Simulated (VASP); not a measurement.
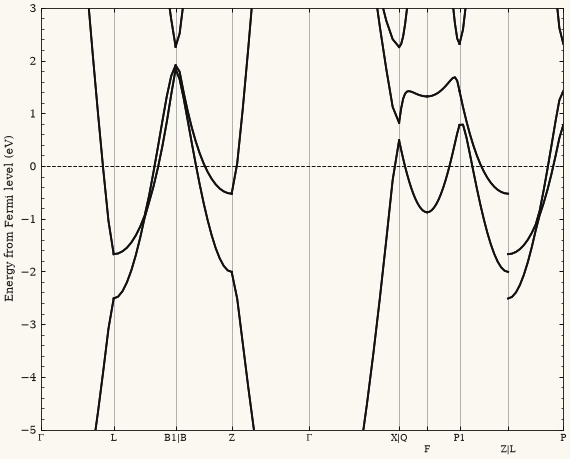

Band structure. Energies are counted from the Fermi level.

Which Bravais lattice do the labels of the path belong to?

A rhombohedral lattice: the path Γ–L–B1|B–Z–Γ–X|Q–F–P1–Z|L–P runs through the special points of its Brillouin zone.

System: Cd, space group R-3m, 1 atom in the primitive cell.

```xyz
1
Lattice="1.6080 0.9284 2.4493 -1.6080 0.9284 2.4493 0.0000 -1.8568 2.4493" Properties=species:S:1:pos:R:3 pbc="T T T"
Cd    0.0000    0.0000    0.0000
```

Level of theory: RPBE with D3 dispersion, VASP PAW PBE potentials, release 64 (Cd_GW), non-collinear spin, ferromagnetic start that ends with little or no moment, no spin-orbit coupling, 7×7×7 k mesh, 550 eV cutoff, Gaussian smearing of 0.1 eV; code VASP 6.6.1.

Metal, semiconductor or insulator?

A metal: 4 spinor bands cross the Fermi level along this path (the two partners of a degenerate pair count as two).

The PAW data sets were made with another functional. The k mesh is thin for a metal, so its Fermi level is uncertain by some hundredths of an eV. This isn't the form of Cd at room conditions, which is hcp. In reduced coordinates of the cell that was run, L is (0.5, 0, 0), B1 is (0.5, 0.262, −0.262), B is (0.738, 0.5, 0.262), Z is (0.5, 0.5, 0.5), X is (0.381, 0, −0.381), Q is (0.619, 0.381, 0), F is (0.5, 0.5, 0), P1 is (0.619, 0.619, 0.262) and P is (0.738, 0.381, 0.381).

The RPBE+D3 band structure behind this took 3.4 min of wall time on one MPI rank of Intel Xeon Platinum 8488C (Sapphire Rapids). Launch command: `mpirun -np 1 vasp_ncl > vasp.out`. The host was shared with other jobs, which can slow a run.
